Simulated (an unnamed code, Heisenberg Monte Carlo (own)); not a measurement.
## NaNiO2: checking a spin model with pencil and paper

Task: from a short table of exchange couplings for NaNiO2, derive the molecular field and what follows from it.

Calculated with the unnamed code; PBEsol with U = 6 eV on Ni d; plane-wave spin-polarised DFT, collinear, default PAW files, exchange couplings from one run's states.

**Measured values to reproduce.**

For NaNiO2, monoclinic Jahn-Teller distorted layered structure (30 g polycrystalline, solid-state synthesis in O2), “Ordering and Spin Waves in NaNiO2 : A Stacked Quantum Ferromagnet” (2004, arxiv:cond-mat/0409727) gives, by SQUID susceptibility and neutron diffraction: ordering temperature (Neel temperature) about 23 K [rounded order parameter near the transition; FC/ZFC splitting below about 10 K indicates …].

In doubt: couplings from runs with rigid moments are approximate, which bears on exchange couplings and what follows from them.

**1. Set-up**

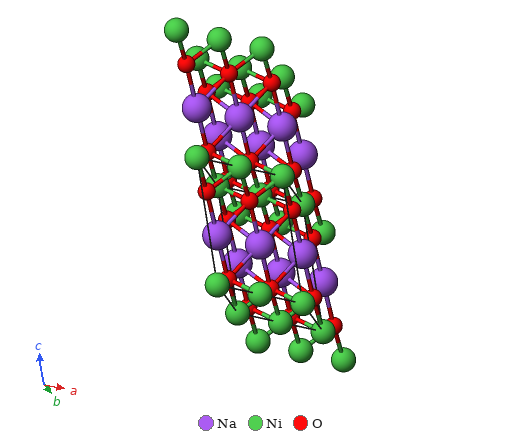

Start, viewed from a free direction; sodium purple, nickel green, oxygen red. 1×2×2 cells are drawn. Bonds to atoms that aren't drawn are left out. Some periodic images of atoms are drawn too.

**2. What the run gave**

input.yaml

```yaml
crystal:
  lattice:
    - [5.33, -2.86, 0.0]
    - [5.33, 0.0, 0.0]
    - [-1.9576592612, 0.0, 5.2359975379]
  atoms:
    - { symbol: Na, position: [0.0, 0.5, 0.5] }
    - { symbol: Na, position: [0.5, 0.5, 0.5] }
    - { symbol: Ni, position: [0.0, 0.0, 0.0], spin: 1.1 }
    - { symbol: Ni, position: [0.5, 0.0, 0.0], spin: -1.1 }
    - { symbol: O, position: [0.0, 0.278, 0.795] }
    - { symbol: O, position: [0.5, 0.278, 0.795] }
    - { symbol: O, position: [0.0, 0.722, 0.205] }
    - { symbol: O, position: [0.5, 0.722, 0.205] }
magnetization:
  spin_polarized: true
kpoints:
  mp_grid: { grid: [6, 12, 6] }
  band_path:
    path:
      - [0.0, 0.0, 0.0]
      - [-0.5, 0.0, 0.0]
      - [-0.5, 0.0, 0.5]
      - [0.0, 0.0, 0.5]
      - [0.0, 0.0, 0.0]
      - [-0.5, -0.5, 0.5]
      - [-1.0, -0.5, 0.5]
    npoints: 11
hamiltonian:
  xc: pbesol
  hubbard:
    sites: [{ species: Ni, l: d, u_eff: 6.0, starting_ns: occupation_matrices }]
    projectors: ortho-atomic
scf:
  occupations: { method: fermi_dirac, width: 0.05 }
  lower_state_search: "off"
output:
  write_bands: true
  eigenstates:
    nscf_kmesh: { grid: [7, 14, 6] }
    top_band: c78
    exchange_couplings: { magnetic: [{ species: Ni }] }
checkpoint:
  read: ground.run
```

Command:

```sh
dft run input.yaml --threads 4 --pin off --max-ram 8192MiB --backend cpu --events-out ev --progress --plain --runs-dir out
```

Numbers of over 12 decimals in the logs are rounded to 6 here.

What it wrote:

```text
[...]
k-point 0 ↑: bands = [... 35 lower, 7.4864, 7.6758, 7.8944, 8.6393, 9.8386, 11.3903, 11.6495, 13.2075, ... 6 higher]
  k-point 1 ↑: bands = [... 35 lower, 7.2935, 7.6585, 7.8490, 8.6083, 9.8456, 11.3949, 11.6532, 13.5449, ... 6 higher]
  k-point 2 ↑: bands = [... 35 lower, 6.9836, 7.6241, 7.7867, 8.5503, 9.8587, 11.4044, 11.6532, 14.3810, ... 6 higher]
  k-point 133 ↓: bands = [... 35 lower, 7.3379, 7.5047, 7.5096, 7.5786, 9.7859, 11.2517, 11.3707, 15.9519, ... 6 higher]
Occupation matrices written to <dir>
[key lines of the parts left out:]
SCF converged after 20 iterations
Magnetization: -0.0000 μB (39.0000 up, 39.0000 down)
Free energy (F): -16799.481729 eV
Fermi energy:    8.763411 eV
```

The job ended after 24 min (4 threads of Intel Xeon at 2.70GHz, shared host; peak memory 3 GiB).

This run about the antiferromagnetic state, at constrained moments, gave the couplings below. The convention is E = −Σ J_ij e_i·e_j over ordered pairs of unit vectors, so every pair counts twice and J > 0 favours parallel moments. The Ni atoms that carry the moments see the same couplings, so one of them stands for all; s is +1 for neighbours whose moment is parallel in this state and −1 for opposed ones.

```tsv
distance (Å)	neighbours z	s	J (meV)
2.86	2	+1	2.42
3.02	4	-1	-0.518
5.05	4	-1	0.0207
5.33	2	+1	-0.0754
5.47	4	-1	0.026
5.59	2	+1	-0.0047
5.72	2	+1	0.0229
6.05	4	+1	0.921
6.23	2	+1	0.0802
6.28	4	+1	0.201
```

Shells beyond 6.28 Å are left out: from this cut on the running sum stays, over the next shells, within 2.5 % of the sum out to 11.5 Å, so closeness to the program's value is partly built in; the exercise shows the formula.

**3. The molecular field**

In mean field each spin sees h = 2 J₀ m along its own direction, with J₀ = Σ z s J (the 2 comes from counting each pair twice). For classical unit spins m = coth x − 1/x with x = h/k_BT, which is x/3 for small x, so order sets in at k_BT = 2 J₀/3.

| distance (Å) | z × s × J | term (meV) | running J₀ (meV) | 2 J₀/3k_B (K) |
| --- | --- | --- | --- | --- |
| 2.86 | 2 × (+1) × (2.42) | 4.84 | 4.84 | 37.4 |
| 3.02 | 4 × (-1) × (-0.518) | 2.07 | 6.91 | 53.5 |
| 5.05 | 4 × (-1) × (0.0207) | -0.0828 | 6.83 | 52.8 |
| 5.33 | 2 × (+1) × (-0.0754) | -0.151 | 6.68 | 51.7 |
| 5.47 | 4 × (-1) × (0.026) | -0.104 | 6.57 | 50.9 |
| 5.59 | 2 × (+1) × (-0.0047) | -0.0094 | 6.56 | 50.8 |
| 5.72 | 2 × (+1) × (0.0229) | 0.0458 | 6.61 | 51.1 |
| 6.05 | 4 × (+1) × (0.921) | 3.68 | 10.3 | 79.6 |
| 6.23 | 2 × (+1) × (0.0802) | 0.160 | 10.5 | 80.9 |
| 6.28 | 4 × (+1) × (0.201) | 0.804 | 11.3 | 87.1 |

With k_B = 0.08617 meV/K: T = 2 × 11.26 / (3 × 0.08617) = 87.1 K. The program, summing all shells, gives 87.1 K.

**4. A check against total energies**

The energy of a collinear order is −Σ z s J a spin, with the signs s of that order. Summed by program over every pair out to 11.5 Å, against the free energies of self-consistent runs at a smearing of 0.05 eV (meV a magnetic atom, above «antiferro q=(1/2,1/2,0) +−»; q in fractions of the reciprocal vectors of the smallest cell):

| typed order | from the couplings | self-consistent | largest moment (μB) |
| --- | --- | --- | --- |
| ferro + | 3.85 | 1.84 | 1.14 |
| antiferro q=(1/2,1/2,1/2) +− | 1.99 | 1.99 | 1.13 |
| antiferro q=(0,0,1/2) +− | 5.59 | 4.72 | 1.13 |
| antiferro q=(0,1/2,1/2) +− | 11.3 | 10.3 | 1.10 |
| antiferro q=(0,1/2,0) +− | 13.0 | 12.4 | 1.09 |

**5. Outcome**

```
J₀ from the table                     : 11.3 meV
mean-field temperature by hand        : 87.1 K
mean-field temperature of the program : 87.1 K
```

In words: The table gives J₀ = 11.3 meV and a mean-field temperature of 87.1 K, 0.018 % from the program's value. Summed by distance, the neighbours at 2.86 Å support the order most, with 4.84 meV. The couplings miss the energies of the other orders by up to 109 %; leaving out the last 1 Å of pairs moves the sums by up to 0.0352 meV. Fluctuations lower the estimate: 63.6 K by Tyablikov, 63.7 K by Monte Carlo (own code), smoothed heat-capacity peak and 69.4 K by its susceptibility peak, against 87.1 K in mean field. Possible causes of the miss against experiment: the U used is a customary value (see the range over U).

To bear in mind: The temperatures are classical; the common factor (S+1)/S = 3 would raise each of them and widen every miss. On simple test lattices, Monte Carlo cells of this size put the heat-capacity peak about 5 % under the transition. Couplings at another state differ pair by pair by 17 % of their summed size (both at rigid moments); this tests the other formula, not the couplings tabled. In sibling runs with other settings (the kind of rotation, the Hubbard U, the functional and Hund's J; 7 of 7 at rigid moments) this order is in none of them the lowest by its couplings. This exercise is set only for crystals whose listed pairs give the program's mean-field value within 4 %, so that agreement is no test of the method. Temperatures are for classical spins of fixed length. The cell is a database entry; whether it is the phase that this substance takes at low temperature was not checked, so the results belong to this structure alone. The program's own search for lower states was off in the run that this rests on.

Calculation against experiment:

```
                quantity  measured  mean field, by hand        Tyablikov  Monte Carlo (own code), smoothed heat-capacity peak  its susceptibility peak
ordering temperature (K)        23      87.1 (+278.7 %)  63.6 (+176.4 %)                                      63.7 (+176.9 %)          69.4 (+201.8 %)
```

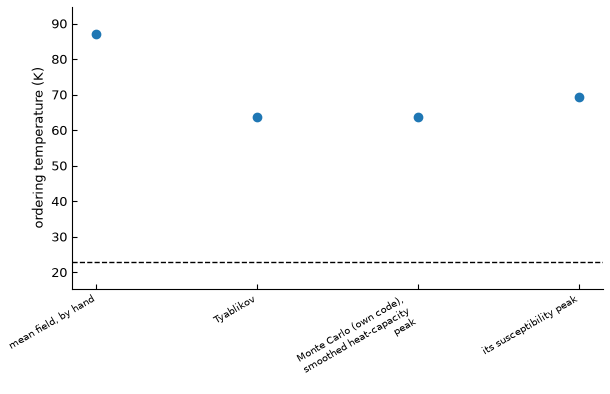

The ordering temperature by level; the dashed line is the measured value.

Measured values from arxiv:cond-mat/0409727 (2004).

Verdict: For the ordering temperature, of the levels listed nearest comes Tyablikov (+176.4 %) and farthest mean field, by hand (+278.7 %). No cell relaxation is part of this session.

[Logs and program files are shortened in this print: banners, set-up blocks, solver, clock and traceback lines can be left out without a mark of their own.]

[Logs are printed without paths, hosts, clocks, repeated set-up lines and the standing remarks that a program may print on its own settings, such as how far it seeks lower states.]

[Hosts, paths, dates, database ids (printed as entryN), source tags and the programs' standing remarks are cut or masked in the printed files.]

[Where a cell is said to come from a database of computed structures, the database is the Materials Project.]
